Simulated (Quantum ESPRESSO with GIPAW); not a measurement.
# Parts of the ¹⁷O shielding in LiTaO₃

LiTaO₃ (space group Cmcm, No. 63). The magnetic shielding tensors come from a GIPAW calculation (PBEsol, Quantum ESPRESSO), after the atoms had been relaxed in the given cell. The method adds up four parts: the currents of the core electrons, of the valence electrons as smooth waves, and two corrections for what these waves miss close to the nucleus, one diamagnetic and one paramagnetic.

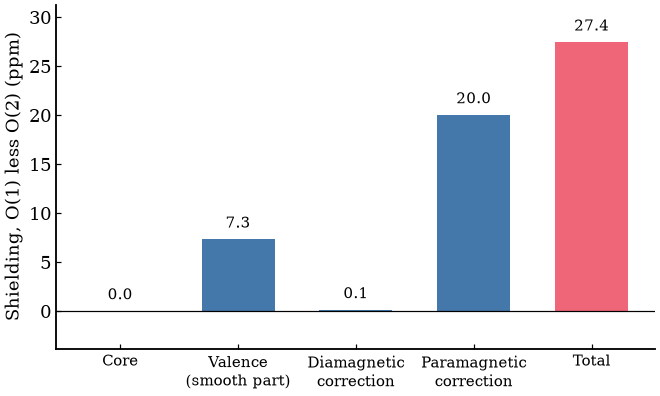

| site | neighbours | core | valence | diamagnetic corr. | paramagnetic corr. | shielding (ppm) |
| --- | --- | --- | --- | --- | --- | --- |
| O(2) | one Ta and two Li at 1.79 to 2.01 Å | 270.5 | −46.7 | 17.4 | −392.6 | −151.5 |
| O(1) | two Ta and one Li at 1.98 to 2.13 Å | 270.5 | −39.4 | 17.5 | −372.6 | −124.0 |

O(1) is shielded by 27.4 ppm more than O(2). Most of this, 20.0 ppm, comes from the paramagnetic correction. The core, though it shields strongly, is taken from the free atom and drops out of the difference. Paramagnetic currents need empty states that the field can mix in, so they answer to bonding far more than diamagnetic ones do. Spin–orbit coupling, which Ta would call for, is left out. The structure is taken as given: this run doesn't tell whether it is the form that the compound takes at room conditions.

Measured cost of this study's runs, whether or not they are used above (PBEsol, LiTaO3, 10 atoms, k-mesh 4×4×4, cutoff 55 Ry), all on 4 MPI ranks of Arm Neoverse V1, shared host:

| program | run | wall time |
| --- | --- | --- |
| Quantum ESPRESSO's pw.x | SCF | 3.6 min |
| Quantum ESPRESSO's gipaw.x | NMR shieldings | 23 min |

Each time is that of one step. Some steps read the files of earlier runs, which need not all be listed here.

[This study's Quantum ESPRESSO runs used a patched development version (8.0dev).]
